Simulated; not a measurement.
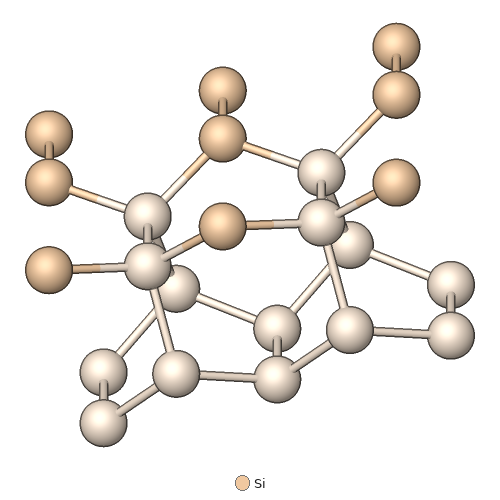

The system is CO on a Si(100) slab cut from the P6_3/mmc phase, its upper half relaxed before the scan (16 atoms of substrate and one adsorbate in a 2 × 1 cell); the picture shows it without the atoms that are moved over the map. 
- CO (O end down) is moved over the surface cell at a fixed height above a rigid substrate; the origin of the map has the adsorbate above Si13; the height is held at 3.10 Å.
- Places are given modulo a cell vector. The map is drawn in real space over the plane of the surface.
- The scan uses a 4 × 4 grid; 12 points were computed and 4 follow by symmetry.
- Places are given in fractions of the 1 × 1 surface cell.
- Energies: meV, counted from the lowest grid point.
- At a fixed height the lowest place need not be the adsorption site.
- Method: DFT PBE+D3(BJ), scalar-relativistic, plane waves, PAW. Settings: cutoff 420 eV, k-mesh 4×4×1, gaussian smearing 0.05 eV, no spin polarisation.

Range: position of O17 along the first surface vector from 0.00 to 0.75; position of O17 along the second surface vector from 0.00 to 0.75.

**Predict the map.**

The lowest grid point is at (2/4, 1/4) of the cell vectors. The highest grid point, (0/4, 3/4) of the cell vectors, lies 110 meV above the lowest.

```
second ↓, first →  0/4  1/4  2/4  3/4
              3/4  110   60   17   60
              2/4   42   24    7   24
              1/4   17    8    0    8
              0/4   88   49   16   49
```

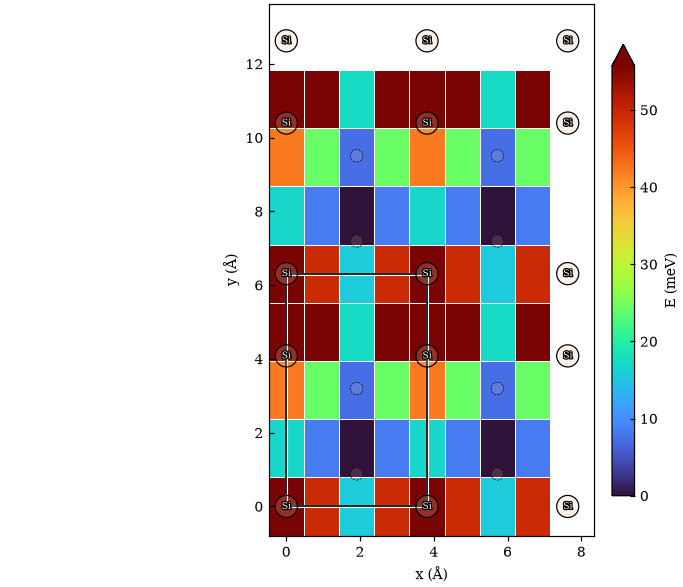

The picture shows one coloured cell a grid point, labelled circles for the atoms of the top layer and small ones for the second layer, the outline of one cell of the 2 × 2 shown, one colour for all values above the top of the scale.

Time for the 12 points that were run: 12 min on 1 thread of Arm Neoverse V2, on a shared host.

PAW datasets: the set soft_1.
